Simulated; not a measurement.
**CH6AlNSi: one molecule under many settings**

How do the results and run time of CH6AlNSi respond when the settings are drawn wide?

Computed with an electronic-structure code, Gaussian basis. Level: the settings change from run to run.

## 1. The geometry

The structure was relaxed beforehand with PBE0-D4 in a triple-zeta def2 set.

SMILES `C[SiH]1[NH][AlH]1`, 10 atoms, charge 0, spin multiplicity 1.

Atoms are counted from 1 here; the program's logs count them from 0.

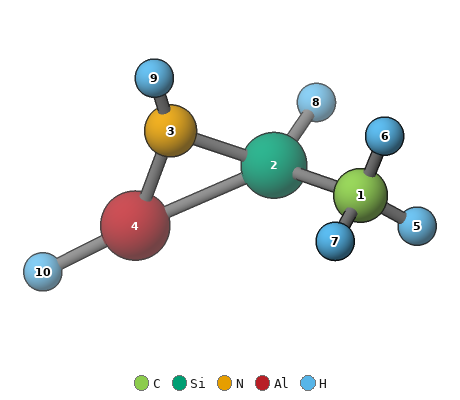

The geometry (carbon green, silicon teal, nitrogen amber, aluminium red, hydrogen blue); atoms are numbered from 1 in the order of the file.

## 2. r2SCANh/def2-SVP

Set apart from the defaults: density fitting with def2-universal-jkfit, D4 dispersion, the search for lower states set to light.

The input, in.yaml:

```yaml
crystal:
  periodic: [false, false, false]
  atoms:
    - {symbol: C, position_ang: [-1.630855, 0.260847, -0.357983]}
    - {symbol: Si, position_ang: [-0.001103, -0.638207, -0.150364]}
    - {symbol: N, position_ang: [1.158135, 0.051937, 0.981214]}
    - {symbol: Al, position_ang: [2.133650, 0.155742, -0.501475]}
    - {symbol: H, position_ang: [-2.188659, -0.158556, -1.200090]}
    - {symbol: H, position_ang: [-2.248134, 0.142718, 0.538310]}
    - {symbol: H, position_ang: [-1.482648, 1.326794, -0.539177]}
    - {symbol: H, position_ang: [-0.336030, -2.076446, 0.092303]}
    - {symbol: H, position_ang: [1.093461, 0.196982, 1.977779]}
    - {symbol: H, position_ang: [3.585182, 0.687089, -0.837517]}
basis:
  gaussian: {orbitals: def2-SVP, fitting: {mean_field: def2-universal-jkfit}}
hamiltonian: {xc: {name: r2SCANh}, dispersion: d4}
scf: {lower_state_search: light}
output: {forces: true}
```

Started as:

```
$ dft run in.yaml --threads 2 --pin off --events-out ev --progress --plain --max-ram 4352MiB
```

The log of the run (excerpt; [...] marks lines left out):

```text
Functional definition: r2SCANh
  name "r2SCANh"
  cite "Bursch, Neugebauer, Ehlert & Grimme, J. Chem. Phys. 156, 134105 (2022) doi:10.1063/5.0086040"
  cite "Furness, Kaplan, Ning, Perdew & Sun, J. Phys. Chem. Lett. 11, 8208 (2020) doi:10.1021/acs.jpclett.0c02405"
  cite "Furness, Kaplan, Ning, Perdew & Sun, J. Phys. Chem. Lett. 11, 9248 (2020) doi:10.1021/acs.jpclett.0c03077"
  parent r2scan
[...]
516 factors; integrals over basis functions are off by at most 3.7e-1 eV
[...]
mean field -17089.83520786 eV, -628.0398599826 hartree, gradient 1.2e-5 eV, S^2 0.000000; 0 other end points of the search recorded, 0 dependent functions left out
[...]
reference -17089.83521904 eV, -628.0398603933 hartree; 23, 23 occupied and 71, 71 virtual orbitals, 516 factors
Total energy: -17089.88794935 eV, -628.0417981964 hartree
Atom 0 at    -1.630855     0.260847    -0.357983 Å, force     0.135380    -0.061806     0.012793 eV/Å
Atom 1 at    -0.001103    -0.638207    -0.150364 Å, force    -0.216709    -0.197260    -0.249899 eV/Å
Atom 2 at     1.158135     0.051937     0.981214 Å, force     0.210996     0.117710     0.109721 eV/Å
Atom 3 at     2.133650     0.155742    -0.501475 Å, force     0.169976     0.042742    -0.160187 eV/Å
Atom 4 at    -2.188659    -0.158556    -1.200090 Å, force    -0.127908    -0.080994    -0.176058 eV/Å
Atom 5 at    -2.248134     0.142718     0.538310 Å, force    -0.144871    -0.021016     0.188529 eV/Å
Atom 6 at    -1.482648     1.326794    -0.539177 Å, force     0.015226     0.248992    -0.040890 eV/Å
Atom 7 at    -0.336030    -2.076446     0.092303 Å, force    -0.018463    -0.092663     0.014849 eV/Å
Atom 8 at     1.093461     0.196982     1.977779 Å, force    -0.031536     0.042307     0.304591 eV/Å
Atom 9 at     3.585182     0.687089    -0.837517 Å, force     0.007909     0.001990    -0.003449 eV/Å
Dipole moment:     0.007900     0.144659     0.105896 e Å
```

Wall time 2.5 s (2 threads of Arm Neoverse V2, shared host).

Largest force 0.385 eV/Å, dipole 0.86 D.

## 3. BLYP/cc-pVTZ

Options: high accuracy.

Changes to in.yaml since step 2:

```diff
@@ -14,5 +14,5 @@
 basis:
-  gaussian: {orbitals: def2-SVP, fitting: {mean_field: def2-universal-jkfit}}
-hamiltonian: {xc: {name: r2SCANh}, dispersion: d4}
-scf: {lower_state_search: light}
+  gaussian: {orbitals: cc-pVTZ}
+hamiltonian: {xc: {name: BLYP}}
+accuracy: high
 output: {forces: true}
```

The command is unchanged.

The log of the run (excerpt; [...] marks lines left out):

```text
Functional definition: BLYP
  name "BLYP"
  cite "Becke, Phys. Rev. A 38, 3098 (1988) doi:10.1103/PhysRevA.38.3098"
  cite "Lee, Yang & Parr, Phys. Rev. B 37, 785 (1988) doi:10.1103/PhysRevB.37.785"
[...]
3732 factors; integrals over basis functions are off by at most 4.0e-9 eV
[...]
mean field -17099.87966874 eV, -628.4089871115 hartree, gradient 2.3e-8 eV, S^2 0.000000; 0 other end points of the search recorded, 0 dependent functions left out
[...]
reference -17099.87973078 eV, -628.4089893913 hartree; 23, 23 occupied and 189, 189 virtual orbitals, 3732 factors
Total energy: -17099.87973078 eV, -628.4089893913 hartree
Atom 0 at    -1.630855     0.260847    -0.357983 Å, force    -0.235487     0.118945    -0.032178 eV/Å
Atom 1 at    -0.001103    -0.638207    -0.150364 Å, force    -0.237068    -0.450296    -0.330529 eV/Å
Atom 2 at     1.158135     0.051937     0.981214 Å, force     0.176318     0.155376     0.425384 eV/Å
Atom 3 at     2.133650     0.155742    -0.501475 Å, force     0.512335     0.105182    -0.458898 eV/Å
Atom 4 at    -2.188659    -0.158556    -1.200090 Å, force    -0.104192    -0.037739    -0.112666 eV/Å
Atom 5 at    -2.248134     0.142718     0.538310 Å, force    -0.117036     0.002381     0.116817 eV/Å
Atom 6 at    -1.482648     1.326794    -0.539177 Å, force    -0.014230     0.150395    -0.027652 eV/Å
Atom 7 at    -0.336030    -2.076446     0.092303 Å, force    -0.039454    -0.135477     0.028569 eV/Å
Atom 8 at     1.093461     0.196982     1.977779 Å, force    -0.015719     0.059381     0.391495 eV/Å
Atom 9 at     3.585182     0.687089    -0.837517 Å, force     0.074533     0.031852    -0.000343 eV/Å
Dipole moment:    -0.004753     0.132233     0.084413 e Å
```

Run time: 17 s. Hardware: 2 threads of Arm Neoverse V2, shared host; peak memory 1.1 GiB.

Largest force 0.696 eV/Å, dipole 0.75 D.

## 4. MP2/aug-cc-pVDZ

Set apart from the defaults: charge +1, multiplicity 2, restricted open-shell orbitals, finite nuclei, correlated electrons set to all, high accuracy, the search for lower states set to off.

Changes to in.yaml since step 3:

```diff
@@ -14,5 +14,8 @@
 basis:
-  gaussian: {orbitals: cc-pVTZ}
-hamiltonian: {xc: {name: BLYP}}
+  gaussian: {orbitals: aug-cc-pVDZ, nuclear_model: gaussian}
+total_charge: 1
+magnetization: {spin_polarized: false, initial_magnetization: 1}
+hamiltonian: {xc: {name: HF}}
+correlation: {method: mp2, electrons: all}
 accuracy: high
-output: {forces: true}
+scf: {lower_state_search: off}
```

The command is unchanged.

The log of the run (excerpt; [...] marks lines left out):

```text
Functional definition: HF
  name "HF"
  cite "Fock, Z. Phys. 61, 126 (1930) doi:10.1007/BF01340294"
  parent pbe
[...]
3020 factors; integrals over basis functions are off by at most 3.5e-9 eV
[...]
mean field -17045.15525278 eV, -626.3979019187 hartree, gradient 1.8e-8 eV, S^2 0.750000; 0 other end points of the search recorded, 0 dependent functions left out
reference -17045.15525278 eV, -626.3979019187 hartree; 23, 22 occupied and 131, 132 virtual orbitals, 3020 factors
second order -13.46333545 eV of doubles, -0.02291579 eV of singles
Total energy: -17058.64150403 eV, -626.8935125105 hartree
Checks for a lower state left out: stability, starts, cluster_reference, orbital_swaps, neighbouring_geometries, increment
```

Wall time 7.5 s (2 threads of Arm Neoverse V2, shared host); peak memory 0.66 GiB.

## 5. SVWN5/ANO-RCC-VTZP

This run has charge +1, multiplicity 2, restricted open-shell orbitals, coordinates scaled by 1.12, high accuracy.

The input, in.yaml:

```yaml
crystal:
  periodic: [false, false, false]
  atoms:
    - {symbol: C, position_ang: [-1.826558, 0.292149, -0.400940]}
    - {symbol: Si, position_ang: [-0.001236, -0.714792, -0.168408]}
    - {symbol: N, position_ang: [1.297111, 0.058169, 1.098959]}
    - {symbol: Al, position_ang: [2.389688, 0.174431, -0.561652]}
    - {symbol: H, position_ang: [-2.451298, -0.177583, -1.344101]}
    - {symbol: H, position_ang: [-2.517910, 0.159844, 0.602907]}
    - {symbol: H, position_ang: [-1.660566, 1.486009, -0.603878]}
    - {symbol: H, position_ang: [-0.376354, -2.325619, 0.103380]}
    - {symbol: H, position_ang: [1.224676, 0.220619, 2.215112]}
    - {symbol: H, position_ang: [4.015404, 0.769540, -0.938019]}
basis:
  gaussian: {orbitals: ANO-RCC-VTZP}
total_charge: 1
magnetization: {spin_polarized: false, initial_magnetization: 1}
hamiltonian: {xc: {name: SVWN5}}
accuracy: high
output: {forces: true}
```

Launched as before.

The log of the run (excerpt; [...] marks lines left out):

```text
Functional definition: SVWN5
  name "SVWN5"
  cite "Dirac, Proc. Camb. Phil. Soc. 26, 376 (1930) doi:10.1017/S0305004100016108"
  cite "Slater, Phys. Rev. 81, 385 (1951) doi:10.1103/PhysRev.81.385"
  cite "Vosko, Wilk & Nusair, Can. J. Phys. 58, 1200 (1980) doi:10.1139/p80-159"
[...]
4035 factors; integrals over basis functions are off by at most 3.3e-9 eV
[...]
mean field -17037.25243940 eV, -626.1074788834 hartree, gradient 2.7e-8 eV, S^2 0.750000; 6 other end points of the search recorded, 0 dependent functions left out
[...]
reference -17037.25244657 eV, -626.1074791469 hartree; 23, 22 occupied and 189, 190 virtual orbitals, 4035 factors
Total energy: -17037.25244657 eV, -626.1074791469 hartree
Relativity: scalar
Atom 0 at    -1.826558     0.292149    -0.400940 Å, force    -0.482832     0.787721    -0.843937 eV/Å
Atom 1 at    -0.001236    -0.714792    -0.168408 Å, force    -1.456219     0.237089     3.450136 eV/Å
Atom 2 at     1.297111     0.058169     1.098959 Å, force    -0.932606    -0.276566    -2.752053 eV/Å
Atom 3 at     2.389688     0.174431    -0.561652 Å, force     0.314061     0.633844     2.961290 eV/Å
Atom 4 at    -2.451298    -0.177583    -1.344101 Å, force     1.594836     0.982639     2.133190 eV/Å
Atom 5 at    -2.517910     0.159844     0.602907 Å, force     1.916391     0.055605    -2.010333 eV/Å
Atom 6 at    -1.660566     1.486009    -0.603878 Å, force    -0.347520    -2.786915     0.493561 eV/Å
Atom 7 at    -0.376354    -2.325619     0.103380 Å, force     0.673701     1.810755    -0.518453 eV/Å
Atom 8 at     1.224676     0.220619     2.215112 Å, force     0.379524    -0.835466    -2.999982 eV/Å
Atom 9 at     4.015404     0.769540    -0.938019 Å, force    -1.659337    -0.608706     0.086580 eV/Å
Dipole moment:     0.290461     0.084804    -0.275289 e Å
```

It took 3.8 min on 2 threads of Arm Neoverse V2, shared host; peak memory 1.7 GiB.

Largest force 3.752 eV/Å.

## 6. PBE-QIDH/cc-pVDZ

Options: charge +1, multiplicity 2.

The input, in.yaml:

```yaml
crystal:
  periodic: [false, false, false]
  atoms:
    - {symbol: C, position_ang: [-1.630855, 0.260847, -0.357983]}
    - {symbol: Si, position_ang: [-0.001103, -0.638207, -0.150364]}
    - {symbol: N, position_ang: [1.158135, 0.051937, 0.981214]}
    - {symbol: Al, position_ang: [2.133650, 0.155742, -0.501475]}
    - {symbol: H, position_ang: [-2.188659, -0.158556, -1.200090]}
    - {symbol: H, position_ang: [-2.248134, 0.142718, 0.538310]}
    - {symbol: H, position_ang: [-1.482648, 1.326794, -0.539177]}
    - {symbol: H, position_ang: [-0.336030, -2.076446, 0.092303]}
    - {symbol: H, position_ang: [1.093461, 0.196982, 1.977779]}
    - {symbol: H, position_ang: [3.585182, 0.687089, -0.837517]}
basis:
  gaussian: {orbitals: cc-pVDZ}
total_charge: 1
magnetization: {spin_polarized: true, initial_magnetization: 1}
hamiltonian: {xc: {name: PBE-QIDH}}
output: {forces: true}
```

Launched as before.

The log of the run (excerpt; [...] marks lines left out):

```text
Functional definition: PBE-QIDH
  name "PBE-QIDH"
  cite "Brémond, Sancho-García, Pérez-Jiménez & Adamo, J. Chem. Phys. 141, 031101 (2014) doi:10.1063/1.4890314"
  cite "Perdew, Burke & Ernzerhof, Phys. Rev. Lett. 77, 3865 (1996) doi:10.1103/PhysRevLett.77.3865"
[...]
891 factors; integrals over basis functions are off by at most 1.3e-3 eV
[...]
mean field -17070.80246582 eV, -627.3404196134 hartree, gradient 7.0e-6 eV, S^2 0.753920; 2 other end points of the search recorded, 0 dependent functions left out
12 core orbitals not correlated: weight in the atoms' cores, before any rotation towards them, 1.000 or more for the frozen orbitals, at most 0.000 for the correlated occupied ones
reference -17070.80247959 eV, -627.3404201192 hartree; 11, 10 occupied and 71, 72 virtual orbitals, 891 factors
second order -14.04386711 eV of doubles, -0.00000000 eV of singles
[...]
Atom 0 at    -1.630855     0.260847    -0.357983 Å, force     0.647247     0.246095    -0.989761 eV/Å
Atom 1 at    -0.001103    -0.638207    -0.150364 Å, force    -3.811438    -0.778861     2.856477 eV/Å
Atom 2 at     1.158135     0.051937     0.981214 Å, force    -0.199001    -0.526647    -2.371647 eV/Å
Atom 3 at     2.133650     0.155742    -0.501475 Å, force     3.147463     1.414993     0.892424 eV/Å
Atom 4 at    -2.188659    -0.158556    -1.200090 Å, force    -0.106967    -0.065329    -0.117630 eV/Å
Atom 5 at    -2.248134     0.142718     0.538310 Å, force     0.191603    -0.237909     0.351182 eV/Å
Atom 6 at    -1.482648     1.326794    -0.539177 Å, force    -0.075409     0.218319     0.000801 eV/Å
Atom 7 at    -0.336030    -2.076446     0.092303 Å, force     0.561475    -0.085605    -0.551906 eV/Å
Atom 8 at     1.093461     0.196982     1.977779 Å, force     0.033826     0.051793     0.355426 eV/Å
Atom 9 at     3.585182     0.687089    -0.837517 Å, force    -0.388799    -0.236849    -0.425367 eV/Å
Dipole moment:     0.317773     0.017657    -0.262440 e Å
```

Wall time 10 s (2 threads of Arm Neoverse V2, shared host).

Largest force 4.826 eV/Å, ⟨S²⟩ 0.754.

(Continued in part 2 of 2.)
